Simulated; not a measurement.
# Light absorbed by a sheet of WTeSe

A sheet of WTeSe, a = 3.437 Å in the plane. Its cell was built from a single layer of WTe₂, with the Te of the upper face replaced by Se. The program computed the response with r²SCAN, from independent transitions between the bands, on a mesh of 18 × 18 × 1 k-points, with Gaussian lines of 0.25 eV full width. The curve is for a free sheet in a vacuum, with light falling on it at a right angle.

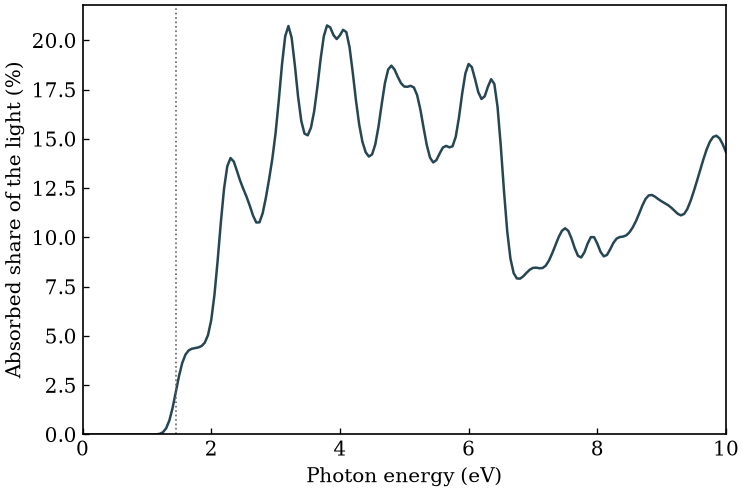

The dotted line marks the smallest vertical gap on the mesh, 1.45 eV. In the range drawn absorption is strongest at 3.8 eV, where the sheet takes up 20.8 % of the light. The first maximum lies at 2.3 eV with 14.0 %. At 2 eV it absorbs 5.8 %.

The attraction between electron and hole, which binds excitons especially strongly in sheets, is left out. Local fields are left out too. Two errors of the gap work against each other: r²SCAN as a rule makes it too small, and leaving out spin–orbit coupling, which is sizeable for W and Te, as a rule makes it too large. Whether the sheet is stable in this form isn't tested.

Measured cost: 1.9 min on 4 threads of AMD EPYC 9R14 (Zen 4), shared host (SCF and optical response, r2SCAN, TeWSe, 3 atoms, k-mesh 9×9×1, cutoff 500 eV, dense mesh 18×18×1).
